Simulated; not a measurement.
# A Hubbard U under G0W0: SrTiO3 (Tausonite)

Wanted: the sensitivity of G0W0 for SrTiO3 (Tausonite) to the U on Ti d.

Program: an electronic-structure code. Level of theory: G0W0 on a series of starts, plane waves, PAW. Results are calculated unless marked as measured.

**Experimental background.**

- Gap 3.77 eV: direct gap (M0 critical point); spectroscopic ellipsometry, second-derivative fit; 300 K; bulk crystal (commercial single crystal) (“Optical probe of ferroelectric order in bulk and thin film perovskite titanates”, 2013, arxiv:1309.1245).

Most raw output is cut from this account.

## (1) Set-up

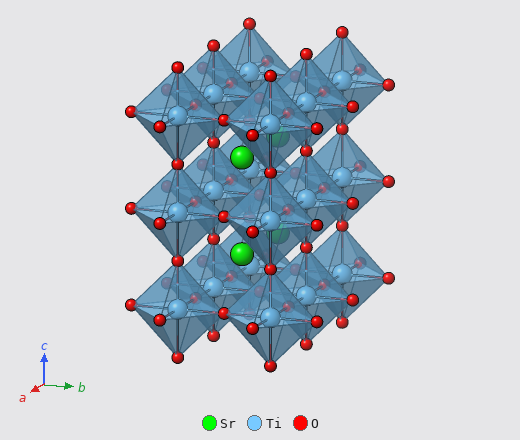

Start, viewed from a free direction; strontium green, titanium blue, oxygen red. 2×1×2 cells are drawn. Some periodic images of atoms are drawn too.

The cell and positions come from the Crystallography Open Database and are kept as given unless a step says otherwise.

## (2) Start PBE

Now the one-shot GW correction: screening in the RPA, then the self-energy of the levels asked for. This step takes PAW set soft_1 files.

This step: G0W0 on PBE, plane waves, PAW; PAW set soft_1.

Input file input.yaml:

```yaml
crystal:
  lattice:
    - [3.90528, 0.0, 0.0]
    - [0.0, 3.90528, 0.0]
    - [0.0, 0.0, 3.90528]
  atoms:
    - { symbol: Sr, position: [0.5, 0.5, 0.5] }
    - { symbol: Ti, position: [0.0, 0.0, 0.0] }
    - { symbol: O, position: [0.5, 0.0, 0.0] }
    - { symbol: O, position: [0.0, 0.5, 0.0] }
    - { symbol: O, position: [0.0, 0.0, 0.5] }
kpoints:
  mp_grid: { grid: [4, 4, 4] }
hamiltonian:
  xc: pbe
  pseudopotentials: { kind: paw, paw: { folder: soft_1 } }
scf:
  occupations: { method: fixed }
gw:
  n_empty_bands: 248
  ecut_chi: 150.0
  qp_bands: [v2, c2]
  qp_kpoints: band_edges
  screening: { model: contour_deformation }
```

The run is started by

```bash
dft run input.yaml --threads 3 --pin off --max-ram 92160MiB --backend cuda --events-out ev --progress --plain --runs-dir out --devices 1 --max-vram 13GiB
```

Run time: 12 s. Hardware: 1 × NVIDIA H100 80GB HBM3 (shared by 6 runs) with 3 threads of AMD EPYC 7R13 (Zen 3), shared host; peak memory 1.2 GiB; 17 s of CPU time.

Numbers from this step:

| Quantity | Value |
| --- | --- |
| bands summed | 268 |
| RPA ε∞ on this mesh (eigenvalues) | 6.542, 6.542, 6.542 |
| plane waves in the screening matrix | 251 |
| q-points in the mesh | 64 |
| G0W0 gap on the mesh | 3.404 eV |
| k of the valence top | -0.5, -0.5, -0.5 |
| k of the conduction bottom | 0, 0, 0 |
| starting gap on the mesh | 1.872 eV |
| Z at the valence top | 0.7164 |
| Z at the conduction bottom | 0.7368 |
| least direct G0W0 gap on the computed points | 3.747 eV |

The gap on the mesh goes from 1.87 eV to 3.40 eV, a correction of +1.53 eV. Between the two edge states, bare exchange in place of the xc potential would open the gap by 12.75 eV, and correlation takes back 11.21 eV.

## (3) Start PBE+U(Ti-d,3)

A Hubbard term shifts the chosen shell in the start, and with it the screening and the orbitals.

This step: G0W0 on PBE+U, plane waves, PAW; PAW set soft_1.

input.yaml: that of step 2 with these lines changed.

```diff
@@ -15,2 +15,5 @@
   xc: pbe
+  hubbard:
+    projectors: ortho-atomic
+    sites: [{ species: Ti, l: d, u_eff: 3.0 }]
   pseudopotentials: { kind: paw, paw: { folder: soft_1 } }
```

Wall time 8.5 s (1 × NVIDIA H100 80GB HBM3 (shared by 6 runs) with 3 threads); peak memory 1.2 GiB; 11 s of CPU time.

Numbers from this step:

| Quantity | Value |
| --- | --- |
| bands summed | 268 |
| RPA ε∞ on this mesh (eigenvalues) | 5.904, 5.904, 5.904 |
| plane waves in the screening matrix | 251 |
| q-points in the mesh | 64 |
| G0W0 gap on the mesh | 3.244 eV |
| k of the valence top | -0.5, -0.5, -0.5 |
| k of the conduction bottom | 0, 0, 0 |
| starting gap on the mesh | 2.223 eV |
| Z at the valence top | 0.7261 |
| Z at the conduction bottom | 0.7389 |
| least direct G0W0 gap on the computed points | 3.627 eV |

Against the run with 4×4×4 mesh, 248 empty bands, screening to 150 eV, PAW set soft_1 files on PBE, the gap moves by −0.16 eV, while the start moved by +0.35 eV.

## (4) Start PBE+U(Ti-d,6)

input.yaml: that of step 3 with these lines changed.

```diff
@@ -17,3 +17,3 @@
     projectors: ortho-atomic
-    sites: [{ species: Ti, l: d, u_eff: 3.0 }]
+    sites: [{ species: Ti, l: d, u_eff: 6.0 }]
   pseudopotentials: { kind: paw, paw: { folder: soft_1 } }
```

The job ended after 15 s (1 × NVIDIA H100 80GB HBM3 (shared by 6 runs) with 3 threads; peak memory 1.2 GiB).

Numbers from this step:

| Quantity | Value |
| --- | --- |
| bands summed | 268 |
| RPA ε∞ on this mesh (eigenvalues) | 5.420, 5.420, 5.420 |
| plane waves in the screening matrix | 251 |
| G0W0 gap on the mesh | 3.080 eV |
| k of the valence top | -0.5, -0.5, -0.5 |
| k of the conduction bottom | 0, 0, 0 |
| starting gap on the mesh | 2.666 eV |
| least direct G0W0 gap on the computed points | 3.502 eV |

Against the run with 4×4×4 mesh, 248 empty bands, screening to 150 eV, PAW set soft_1 files on PBE+U(Ti-d,3), the gap moves by −0.16 eV, while the start moved by +0.44 eV.

## (5) Start PBE+U(Ti-d,10)

input.yaml: that of step 4 with these lines changed.

```diff
@@ -17,3 +17,3 @@
     projectors: ortho-atomic
-    sites: [{ species: Ti, l: d, u_eff: 6.0 }]
+    sites: [{ species: Ti, l: d, u_eff: 10.0 }]
   pseudopotentials: { kind: paw, paw: { folder: soft_1 } }
```

Run time: 17 s. Hardware: 1 × NVIDIA H100 80GB HBM3 (shared by 6 runs) with 3 threads; peak memory 1.2 GiB.

This step gave:

```
bands summed                                 : 268
RPA ε∞ on this mesh (eigenvalues)            : 4.966, 4.966, 4.966
plane waves in the screening matrix          : 251
G0W0 gap on the mesh                         : 2.886 eV
k of the valence top                         : -0.5, -0.5, -0.5
k of the conduction bottom                   : 0, 0, 0
starting gap on the mesh                     : 3.455 eV
least direct G0W0 gap on the computed points : 3.358 eV
```

Against the run with 4×4×4 mesh, 248 empty bands, screening to 150 eV, PAW set soft_1 files on PBE+U(Ti-d,6), the gap moves by −0.19 eV, while the start moved by +0.79 eV.

## (6) The series

All with 4×4×4 mesh, 248 empty bands, screening to 150 eV, PAW set soft_1 files. Times are wall times on 1 × NVIDIA H100 80GB HBM3 (shared by 6 runs) with 3 threads of AMD EPYC 7R13 (Zen 3), shared host, good to a factor of about two.

```
U on Ti d (eV)  starting gap (eV)  G0W0 gap (eV)  shift (eV)  mean RPA ε∞   time
             0               1.87           3.40       +1.53         6.54   12 s
             3               2.22           3.24       +1.02         5.90  8.5 s
             6               2.67           3.08       +0.41         5.42   15 s
            10               3.46           2.89       −0.57         4.97   17 s
```

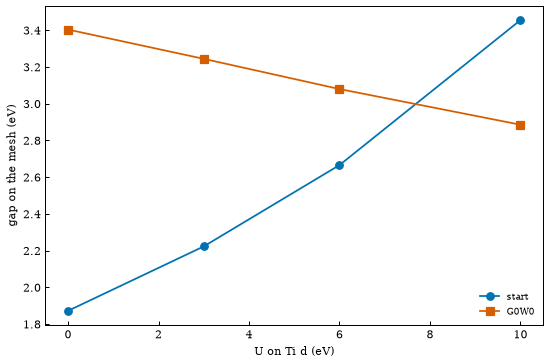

Starting and G0W0 gaps against the U on Ti d.

## (7) Summary of results

- PBE: start 1.87 eV, G0W0 3.40 eV
- PBE+U(Ti-d,3): start 2.22 eV, G0W0 3.24 eV
- PBE+U(Ti-d,6): start 2.67 eV, G0W0 3.08 eV
- PBE+U(Ti-d,10): start 3.46 eV, G0W0 2.89 eV
- known limits: not at the basis limit; no spin-orbit coupling; coarse k mesh

In words: From 0 to 10 eV the starting gap changes by +1.58 eV and the G0W0 gap by −0.52 eV, while the mean ε∞ goes from 6.54 to 4.97. The correction changes sign near 7.68 eV, where start and G0W0 agree at about 3.00 eV. Against experiment, by G0W0@PBE: the direct gap of 3.75 eV lies −0.02 eV from the measured 3.77 eV (direct, 300 K, 2013). An exciton line or allowed optical edge lies below the quasiparticle gap by the binding energy; a forbidden edge can push the onset above it. The fundamental gap at the top of the series is 2.89 eV. These are gaps on a coarse mesh. The calculation has static nuclei and no excitons; a measured gap holds zero-point and thermal motion, which mostly lowers it. Bands and cutoff are finite, so the gap is not at the basis limit. The miss can reach some tenths of an eV and take either sign; the mesh is an error of its own. The 4×4×4 mesh is coarse for this cell (its supercell is 16 Å along the shortest edge). The RPA ε∞ on it, from the PBE start, is 6.54; such meshes misread the long-range screening, most where the gap is narrow. This is the ideal cubic cell; many perovskites, halides above all, are cubic only on average, and local tilts or off-centring can widen the gap. The many-body steps are scalar-relativistic: spin-orbit coupling is not in them.

[Paths, hosts, dates, memory and timing lines, banners, echoed tables and standing remarks are left out of the program output.]

[Logs are printed without paths, hosts, clocks, repeated set-up lines and the standing remarks that a program may print on its own settings, such as how far it seeks lower states.]

[Runs of the session that timed out or met a known fault of the program may be left out.]

[Cells called generated may have been cut or substituted from an entry of the Crystallography Open Database or the Materials Project.]

[Hosts, paths, dates, database ids (printed as entryN), source tags and the programs' standing remarks are cut or masked in the printed files.]
